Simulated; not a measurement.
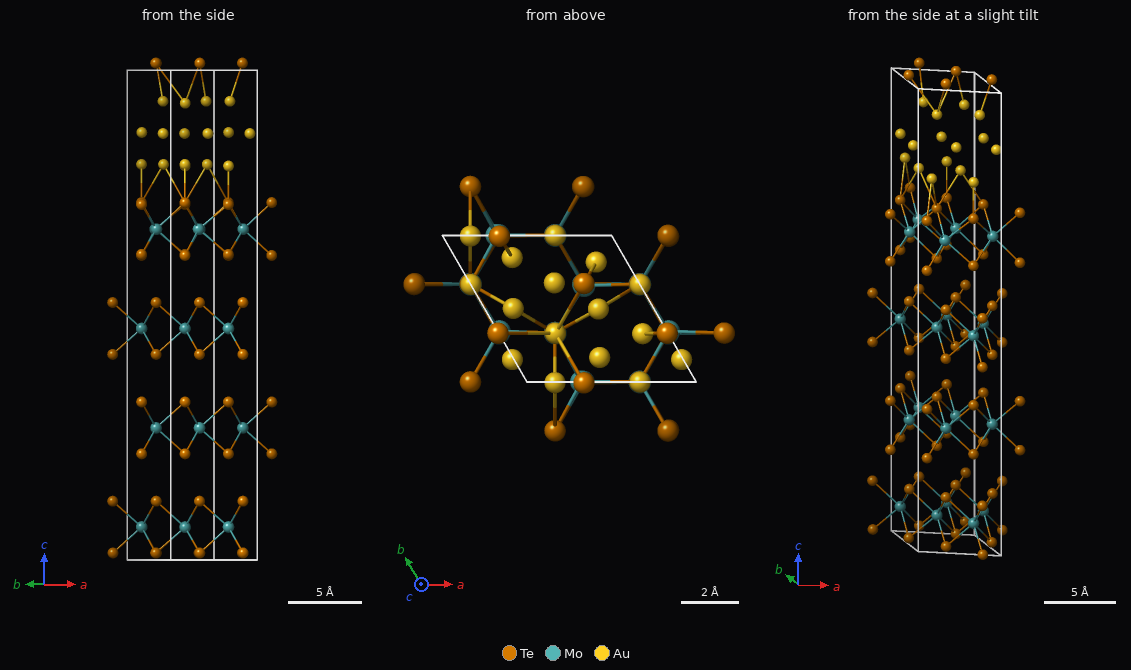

A ball-and-stick picture of a periodic stack of two materials, seen from the side, from above and from the side at a slight tilt; the box is the simulation cell in a reduced setting, and 1×1 cells are drawn in the plane (a layer on the cell's face shows at both ends).

Question: Give the two components and their Miller indices.

Answer: Te2Mo (0 0 1) (P6_3/mmc, 36 atoms) and Au (1 1 1) (Fm-3m, 12 atoms).

Question: Give the in-plane cell and the period of the stack.

Answer: The in-plane vectors are 6.02 and 6.02 Å long, those of Te2Mo, to which Au is strained; the stack repeats after 33.9 Å.

The atoms and the stacking vector were relaxed with DFT LDA, scalar-relativistic, plane waves, PAW, the in-plane cell held. The two parents, named as they started, are listed structures, not always the stable forms, and thin layers can change their stacking on relaxation.

Timing: the LDA cell relaxation behind this (48 atoms in its input) needed 69 min of wall time on 8 threads of Arm Neoverse V1, with a peak memory of 13 GiB. The host was shared, and the program was a development build.
